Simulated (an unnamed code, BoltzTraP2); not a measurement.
The system is CdCl2, space group R-3m.

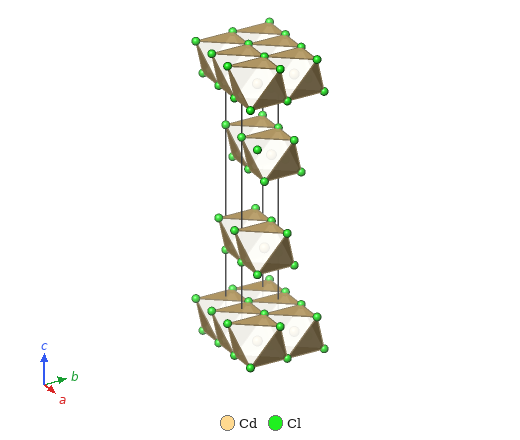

The structure (cadmium orange, chlorine green). Bonds to atoms that aren't drawn are left out. 2×1×1 conventional cells are drawn. Some periodic images of atoms are drawn too.

It takes space group R-3m (No. 166, trigonal). The conventional cell has a = 3.820 Å, b = 3.820 Å, c = 18.754 Å, α = 90.00°, β = 90.00°, γ = 120.00°. Cd has 6 Cl at 2.63 Å nearest. Nearest to Cl lie 3 Cd at 2.63 Å. Farther neighbours and most contacts between anions are not listed.

```
Cd Cl
1.0
     1.91017    1.10284    6.25125
    -1.91017    1.10284    6.25125
     0.00000   -2.20568    6.25125
Cd Cl
1 2
Direct
  0.00000 0.00000 0.00000
  0.25727 0.25727 0.25727
  0.74273 0.74273 0.74273
```

Computed with the unnamed code: DFT PBEsol, scalar-relativistic, plane waves, PAW. Run with cutoff 420 eV, 9×9×9 k-mesh, fixed occupations. The relaxation-time mobilities include in-scattering, computed again from the inputs after a first pass without it. The continuum model cannot tell whether a carrier traps itself on a few atoms, as holes do in many halides and oxides. Two models stand side by side: the polaron model dresses the carrier and counts polar modes alone, while the relaxation-time model keeps the bare mass and adds acoustic and impurity scattering, so their mobilities need not agree. Hellwarth's formula also reads low where kT is well under the phonon energy, by about 3kT/2ħω.

The database entry behind the starting cell has ideal inner coordinates that were not refined, so it need not match the best structure at ambient conditions.

What does the calculation give for the ε₀ (ions relaxed, fixed cell)?

With one main axis (trigonal system), two principal values must be equal and the third, along that axis, is free. Polar modes add to the electronic screening, so the static value lies above ε∞ (3.29 on average), here by 3.08. The principal values of the ε₀ (ions relaxed, fixed cell) are 3.35, 7.88 and 7.88.

ε₀ (ions relaxed, fixed cell):

```
7.88 0.00 0.00
0.00 7.88 0.00
0.00 0.00 3.35
```

Measured cost of this study's runs, whether or not they are used above (PBEsol, CdCl2, 3 atoms), all on 2 threads of Intel Xeon Platinum 8259CL at 2.50GHz (Skylake/Cascade Lake), shared host:

| program | run | k-mesh | cutoff | dense mesh | runs | wall time |
| --- | --- | --- | --- | --- | --- | --- |
| unnamed code | SCF | 6×6×6 | 420 eV | – | 1 | 1.7 s |
| unnamed code | cell relaxation | 9×9×9 | 420 eV | – | 2 | 28 to 29 s each |
| unnamed code | SCF, dense-mesh levels and bands, from a saved state | 9×9×9 | 420 eV | 18×18×18 | 1 | 19 s |
| unnamed code | SCF and states at listed k-points, from a saved state | 9×9×9 | 420 eV | – | 1 | 7.4 s |
| BoltzTraP2 | BoltzTraP2 interpolation and integration | – | – | 18×18×18 | 1 | 12 s |
| unnamed code | relaxation of atoms and states at listed k-points | 6×6×6 | 420 eV | – | 6 | 6.5 to 13 s each |
| unnamed code | DFPT phonons | 9×9×9 | 420 eV | – | 1 | 4.7 min |

[Launcher and loader lines and one remark on files are left out of these logs.]

[Logs are printed without paths, hosts, clocks, repeated set-up lines and the standing remarks that a program may print on its own settings, such as how far it seeks lower states.]

[Hosts, paths, dates, database ids (printed as entryN), source tags and the programs' standing remarks are cut or masked in the printed files.]
